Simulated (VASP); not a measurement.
# MgTe: band edges, masses and strain, part 2 of 7

Wanted: where the band edges of MgTe lie, how heavy the carriers are and how strain moves the gap. The start is a computed cell from the Materials Project.

VASP 6.6.1, plane waves and PAW; the level of theory is named at each step.

So far, least gap on mesh and path (eV): step 3 (bands on a dense mesh) 0.338.

### Step 4. Effective masses

Level of this step: LDA; plane waves and PAW (Mg, Te) (VASP).

Masses follow from the curvature at each edge; two step lengths test the parabola and the numerical noise.

INCAR reads:

```
SYSTEM = MgTe
PREC = Accurate
ENCUT = 400
EDIFF = 1E-08
NELM = 100
ISMEAR = 0
SIGMA = 0.02
LREAL = .FALSE.
ALGO = Normal
GGA = CA
NBANDS = 10
LORBIT = 11
LWAVE = .FALSE.
LCHARG = .FALSE.
KPAR = 4
```

POSCAR reads:

```
MgTe
1.0
    0.0000000000      2.9723950000      2.9723950000
    2.9723950000      0.0000000000      2.9723950000
    2.9723950000      2.9723950000      0.0000000000
Mg Te
1 1
Direct
    0.0000000000      0.0000000000      0.0000000000
    0.5000000000      0.5000000000      0.5000000000
```

KPOINTS reads:

```
Automatic mesh
0
Gamma
8 8 8
0 0 0
```

KPOINTS_OPT reads:

```
points round the band edges
26
Reciprocal
  0.0652173900   0.0652173900   0.1304347800 1
  0.5000000000   0.5000000000   0.0000000000 1
  0.0652173900   0.0614328191   0.1266502091 1
  0.0652173900   0.0690019609   0.1342193509 1
  0.0614328191   0.0652173900   0.1266502091 1
  0.0690019609   0.0652173900   0.1342193509 1
  0.0614328191   0.0614328191   0.1304347800 1
  0.0690019609   0.0690019609   0.1304347800 1
  0.0652173900   0.0510252493   0.1162426393 1
  0.0652173900   0.0794095307   0.1446269207 1
  0.0510252493   0.0652173900   0.1162426393 1
  0.0794095307   0.0652173900   0.1446269207 1
  0.0510252493   0.0510252493   0.1304347800 1
  0.0794095307   0.0794095307   0.1304347800 1
  0.5000000000   0.4962154291  -0.0037845709 1
  0.5000000000   0.5037845709   0.0037845709 1
  0.4962154291   0.5000000000  -0.0037845709 1
  0.5037845709   0.5000000000   0.0037845709 1
  0.4962154291   0.4962154291   0.0000000000 1
  0.5037845709   0.5037845709   0.0000000000 1
  0.5000000000   0.4858078593  -0.0141921407 1
  0.5000000000   0.5141921407   0.0141921407 1
  0.4858078593   0.5000000000  -0.0141921407 1
  0.5141921407   0.5000000000   0.0141921407 1
  0.4858078593   0.4858078593   0.0000000000 1
  0.5141921407   0.5141921407   0.0000000000 1
```

Potentials, in the order of the species: Mg and Te (LDA family, release 64).

On the command line:

```bash
$ mpirun -np 4 vasp_std
```

The program printed:

```text
[... set-up lines as in an earlier step ...]
 entering main loop
       N       E                     dE             d eps       ncg     rms          rms(c)
[... 10 cycles as in an earlier step ...]
DAV:  11    -0.730928881942E+01    0.99303E-06   -0.66449E-06   650   0.116E-02    0.157E-02
DAV:  12    -0.730928870659E+01    0.11284E-06   -0.27407E-07   658   0.291E-03    0.694E-03
DAV:  13    -0.730928868267E+01    0.23910E-07   -0.84364E-08   654   0.123E-03    0.340E-04
DAV:  14    -0.730928868291E+01   -0.23107E-09   -0.17657E-09   374   0.281E-04
   1 F= -.73092887E+01 E0= -.73092887E+01  d E =-.591748E-11
 Start KPOINTS_OPT (optional k-point list driver)
k-point batch [1-26\26]
       N       E                     dE             ncg
DAV:   1     0.828345562664E+03   -0.27565E+04      528
DAV:   2     0.220835004675E+03   -0.60751E+03      678
DAV:   3     0.196046853287E+03   -0.24788E+02      724
DAV:   4     0.195883636744E+03   -0.16322E+00      690
DAV:   5     0.195882614165E+03   -0.10226E-02      678
DAV:   6     0.195882609176E+03   -0.49884E-05      704
DAV:   7     0.195882609156E+03   -0.20018E-07      676
DAV:   8     0.195882609155E+03   -0.10461E-08      680
```

Elapsed: 5.4 s, on 4 MPI ranks of Intel Xeon Platinum 8259CL at 2.50GHz (Skylake/Cascade Lake), shared host; peak memory 0.56 GiB; 17 s of CPU time.

Parts of OUTCAR (step 4):

```text
The static configuration has the point symmetry O_h .

 Found     29 irreducible k-points:

   NELECT =       8.0000    total number of electrons

 E-fermi :   4.4958

 k-point     1 :       0.0000    0.0000    0.0000
  band No.  band energies     occupation
      1      -7.0408      2.00000
      2       4.4152      2.00000
      3       4.4152      2.00000
      4       4.4152      2.00000
      5       6.4477      0.00000
      6      10.4080      0.00000
      7      10.4080      0.00000
      8      10.4080      0.00000
      9      12.6251      0.00000
    ...

 k-point     2 :       0.1250    0.0000    0.0000
  band No.  band energies     occupation
      1      -6.9122      2.00000
      2       3.1767      2.00000
      3       4.3258      2.00000
      4       4.3258      2.00000
      5       7.3629      0.00000
      6      10.2202      0.00000
      7      10.5539      0.00000
      8      10.5539      0.00000
      9      11.3256      0.00000
    ...

  Total       -0.8355776     -0.8355776     -0.8355776      0.0000000      0.0000000     -0.0000000
  in kB      -25.4887063    -25.4887063    -25.4887063      0.0000000      0.0000000     -0.0000000
  external PRESSURE =     -25.4887063 kB  Pullay stress =       0.0000000 kB

 POSITION                                       TOTAL-FORCE (eV/Angst)
 -----------------------------------------------------------------------------------
      0.00000      0.00000      0.00000         0.000000     -0.000000     -0.000000
      2.97240      2.97240      2.97240        -0.000000      0.000000      0.000000
 -----------------------------------------------------------------------------------
    total drift:                                0.000000      0.000000      0.000000

  FREE ENERGIE OF THE ION-ELECTRON SYSTEM (eV)
  ---------------------------------------------------
  free  energy   TOTEN  =        -7.3092886829 eV

  energy  without entropy=       -7.3092886829  energy(sigma->0) =       -7.30928868

[... 9 parts as in an earlier step ...]

[... 5 further parts left out ...]
```

This step gave:

```
SCF cycles           : 14
bands                : 10
irreducible k-points : 29
free energy (TOTEN)  : -7.309 eV
Fermi energy         : 4.496 eV
pressure             : -2.549 GPa
```

Central differences; holes have negative curvature. Effective masses along the Cartesian axes:

```tsv
edge	band from the gap	direction	step (Å⁻¹)	mass (electron masses)
VBM	-1	x	0.008	-0.3686
VBM	-1	y	0.008	-0.3686
VBM	-1	z	0.008	-0.672
VBM	-1	x	0.03	-0.3713
VBM	-1	y	0.03	-0.3713
VBM	-1	z	0.03	-0.6732
CBM	1	x	0.008	0.1622
CBM	1	y	0.008	0.1622
CBM	1	z	0.008	0.4521
CBM	1	x	0.03	0.1627
CBM	1	y	0.03	0.1627
CBM	1	z	0.03	0.448
```

At -2.5 GPa the cell is away from the equilibrium volume of this level: left free, it would shrink.

### Step 5. Bands with spin-orbit coupling

This step: LDA, spin-orbit coupling; plane waves and PAW (Mg, Te) (VASP 6.6.1).

Spin-orbit coupling can split and shift the band edges, more so for heavy elements, so the bands are solved again with spinors.

INCAR reads:

```
SYSTEM = MgTe
PREC = Accurate
ENCUT = 400
EDIFF = 1E-06
NELM = 100
ISMEAR = 0
SIGMA = 0.02
LREAL = .FALSE.
ALGO = Normal
GGA = CA
LNONCOLLINEAR = .TRUE.
MAGMOM = 0 0 0 0 0 0
NBANDS = 20
GGA_COMPAT = .FALSE.
LASPH = .TRUE.
LSORBIT = .TRUE.
LORBIT = 11
LWAVE = .FALSE.
LCHARG = .FALSE.
KPAR = 4
ISIF = 2
```

POSCAR is that of step 4.

KPOINTS is that of step 4.

KPOINTS_OPT reads:

```
Line mode
16
Line-mode
Reciprocal
  0.00000000   0.00000000   0.00000000 GAMMA
  0.50000000   0.00000000   0.50000000 X

  0.50000000   0.00000000   0.50000000 X
  0.50000000   0.25000000   0.75000000 W

  0.50000000   0.25000000   0.75000000 W
  0.37500000   0.37500000   0.75000000 K

  0.37500000   0.37500000   0.75000000 K
  0.00000000   0.00000000   0.00000000 GAMMA

  0.00000000   0.00000000   0.00000000 GAMMA
  0.50000000   0.50000000   0.50000000 L

  0.50000000   0.50000000   0.50000000 L
  0.62500000   0.25000000   0.62500000 U

  0.62500000   0.25000000   0.62500000 U
  0.50000000   0.25000000   0.75000000 W

  0.50000000   0.25000000   0.75000000 W
  0.50000000   0.50000000   0.50000000 L

  0.50000000   0.50000000   0.50000000 L
  0.37500000   0.37500000   0.75000000 K

  0.62500000   0.25000000   0.62500000 U
  0.50000000   0.00000000   0.50000000 X
```

On the command line:

```bash
$ mpirun -np 4 vasp_ncl
```

The program printed:

```text
[... set-up lines as in an earlier step ...]
 entering main loop
       N       E                     dE             d eps       ncg     rms          rms(c)
DAV:   1     0.198928671961E+02    0.19893E+02   -0.22563E+03  1160   0.499E+02
DAV:   2    -0.595986920107E+01   -0.25853E+02   -0.23847E+02  1544   0.934E+01
DAV:   3    -0.762534612571E+01   -0.16655E+01   -0.16544E+01  1476   0.238E+01
DAV:   4    -0.765045355955E+01   -0.25107E-01   -0.25103E-01  1504   0.347E+00
DAV:   5    -0.765089232466E+01   -0.43877E-03   -0.43876E-03  1400   0.420E-01    0.425E+00
DAV:   6    -0.745198899203E+01    0.19890E+00   -0.12772E-01  1268   0.205E+00    0.268E+00
DAV:   7    -0.740758584808E+01    0.44403E-01   -0.69498E-02  1320   0.143E+00    0.183E+00
DAV:   8    -0.740550576415E+01    0.20801E-02   -0.48525E-03  1516   0.407E-01    0.721E-01
DAV:   9    -0.740402515352E+01    0.14806E-02   -0.22660E-03  1236   0.253E-01    0.113E-01
DAV:  10    -0.740403063951E+01   -0.54860E-05   -0.85565E-05  1344   0.603E-02    0.483E-02
DAV:  11    -0.740402839189E+01    0.22476E-05   -0.16469E-06  1452   0.931E-03    0.308E-02
DAV:  12    -0.740402593477E+01    0.24571E-05   -0.15591E-06  1320   0.746E-03    0.576E-03
DAV:  13    -0.740402606833E+01   -0.13356E-06   -0.32523E-08   736   0.120E-03
   1 F= -.74040261E+01 E0= -.74040170E+01  d E =-.182251E-04  mag=     0.0000     0.0000     0.0000
 Start KPOINTS_OPT (optional k-point list driver)
k-point batch [1-29\160]
       N       E                     dE             ncg
DAV:   1     0.810181920985E+03   -0.39695E+04     1168
DAV:   2     0.102705819720E+03   -0.70748E+03     1476
DAV:   3     0.625997524884E+02   -0.40106E+02     1548
DAV:   4     0.619846993012E+02   -0.61505E+00     1644
DAV:   5     0.619786779438E+02   -0.60214E-02     1448
DAV:   6     0.619784309717E+02   -0.24697E-03     1632
DAV:   7     0.619784206584E+02   -0.10313E-04     1304
DAV:   8     0.619784201440E+02   -0.51441E-06     1212
[...]
k-point batch [146-160\160]
       N       E                     dE             ncg
DAV:   1     0.341538788379E+04   -0.31503E+04      600
DAV:   2     0.306233633216E+04   -0.35305E+03      780
DAV:   3     0.304340749123E+04   -0.18929E+02      824
DAV:   4     0.304310286890E+04   -0.30462E+00      788
DAV:   5     0.304309667071E+04   -0.61982E-02      768
DAV:   6     0.304309641293E+04   -0.25778E-03      820
DAV:   7     0.304309640489E+04   -0.80485E-05      704
DAV:   8     0.304309640450E+04   -0.38504E-06      592
```

The job ended after 50 s (4 MPI ranks; peak memory 0.97 GiB).

Parts of OUTCAR (step 5):

```text
   k-points           NKPTS =     29   k-points in BZ     NKDIM =     29   number of bands    NBANDS=     20

   NELECT =       8.0000    total number of electrons

 E-fermi :   4.7310

 k-point     1 :       0.0000    0.0000    0.0000
  band No.  band energies     occupation
    ...
      4       3.8035      1.00000
      5       4.7056      0.96369
      6       4.7056      0.96369
      7       4.7056      0.96369
      8       4.7056      0.96369
      9       6.4513      0.00000
     10       6.4513      0.00000
     11      10.3882      0.00000
     12      10.3882      0.00000
     13      10.3882      0.00000
    ...

  Total       -0.8068761     -0.8068761     -0.8068761      0.0000000      0.0000000     -0.0000000
  in kB      -24.6131868    -24.6131868    -24.6131868      0.0000000      0.0000000     -0.0000000
  external PRESSURE =     -24.6131868 kB  Pullay stress =       0.0000000 kB

 POSITION                                       TOTAL-FORCE (eV/Angst)
 -----------------------------------------------------------------------------------
      0.00000      0.00000      0.00000         0.000000      0.000000     -0.000000
      2.97240      2.97240      2.97240        -0.000000     -0.000000      0.000000
 -----------------------------------------------------------------------------------
    total drift:                                0.000000      0.000000      0.000000

  FREE ENERGIE OF THE ION-ELECTRON SYSTEM (eV)
  ---------------------------------------------------
  free  energy   TOTEN  =        -7.4040260683 eV

  energy  without entropy=       -7.4040078432  energy(sigma->0) =       -7.40401696

 Spin-Orbit-Coupling matrix elements
 Ion:    1  E_soc:     -0.0000967
 Ion:    2  E_soc:     -0.1917656

 magnetization (x)
# of ion       s       p       d       tot
------------------------------------------
    1        0.000  -0.000   0.000   0.000
    2        0.000   0.000   0.000   0.000
--------------------------------------------------
tot          0.000  -0.000   0.000   0.000

 magnetization (y)
# of ion       s       p       d       tot
------------------------------------------
    1        0.000   0.000   0.000   0.000
    2       -0.000   0.000   0.000  -0.000
--------------------------------------------------
tot         -0.000   0.000   0.000  -0.000

 magnetization (z)
# of ion       s       p       d       tot
------------------------------------------
    1       -0.000  -0.000   0.000  -0.000
    2       -0.000  -0.000   0.000  -0.000
--------------------------------------------------
tot         -0.000  -0.000   0.000  -0.000

[... 7 parts as in an earlier step ...]

[... 9 further parts left out ...]
```

LASPH is switched on together with spin-orbit coupling, so the change from the scalar run holds both.

Numbers from this step:

```
SCF cycles                        : 13
bands                             : 20
free energy (TOTEN)               : -7.404 eV
Fermi energy                      : 4.731 eV
pressure                          : -2.461 GPa
least gap on mesh and path        : 0.05330 eV
least direct gap on mesh and path : 1.746 eV
valence top at k                  : 0, 0, 0
```

The spin moment in the PAW sphere vanishes on all atoms.

On-site spin-orbit energy by atom:

```tsv
atom	on-site spin-orbit energy (eV)
Mg1	0.000
Te2	-0.192
```

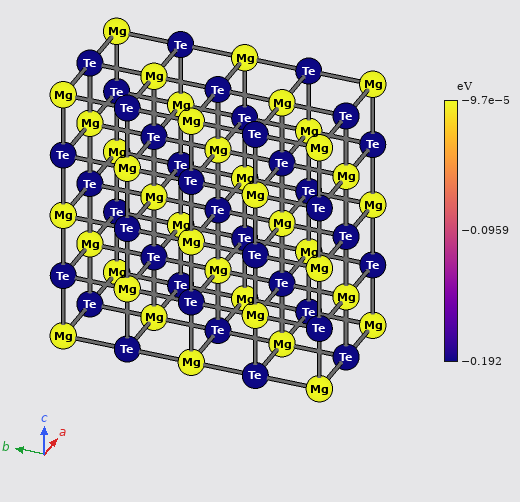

Atoms coloured by on-site spin-orbit energy. 1×2×2 conventional cells are drawn. Some periodic images of atoms are drawn too.

The electronic bands at the labelled points (eV, zero at the valence-band top; v1 is the highest filled band, c1 the lowest empty one):

```tsv
point	v4	v3	v2	v1	c1	c2	c3	c4
Γ	0.00	0.00	0.00	0.00	1.75	1.75	5.68	5.68
X	-2.31	-2.31	-1.90	-1.90	0.05	0.05	2.78	2.78
W	-3.37	-3.37	-3.00	-3.00	2.88	2.88	4.91	4.91
K	-3.63	-3.63	-1.72	-1.72	1.37	1.37	4.89	4.89
Γ	0.00	0.00	0.00	0.00	1.75	1.75	5.68	5.68
L	-1.08	-1.08	-0.52	-0.52	2.82	2.82	4.09	4.09
U	-3.63	-3.63	-1.72	-1.72	1.37	1.37	4.89	4.89
W	-3.37	-3.37	-3.00	-3.00	2.88	2.88	4.91	4.91
L	-1.08	-1.08	-0.52	-0.52	2.82	2.82	4.09	4.09
K	-3.63	-3.63	-1.72	-1.72	1.37	1.37	4.89	4.89
jump to U	-3.63	-3.63	-1.72	-1.72	1.37	1.37	4.89	4.89
X	-2.31	-2.31	-1.90	-1.90	0.05	0.05	2.78	2.78
```

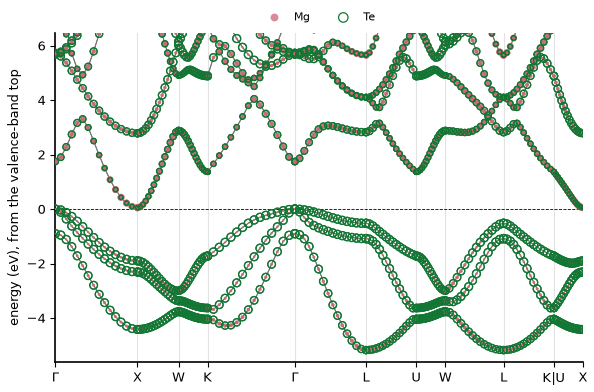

Electronic bands along the path; dots are coloured as in the legend, and their area grows with the weight.

[end of part 2 of 7]

[Lines on the potential files, build, host, timing and source positions are cut from VASP's logs without a mark.]

[Logs are printed without paths, hosts, clocks, repeated set-up lines and the standing remarks that a program may print on its own settings, such as how far it seeks lower states.]

[Hosts, paths, dates, database ids (printed as entryN), source tags and the programs' standing remarks are cut or masked in the printed files.]

[In band tables of VASP the shares of atoms and orbitals are scaled to a sum of 1 inside the atoms' spheres.]
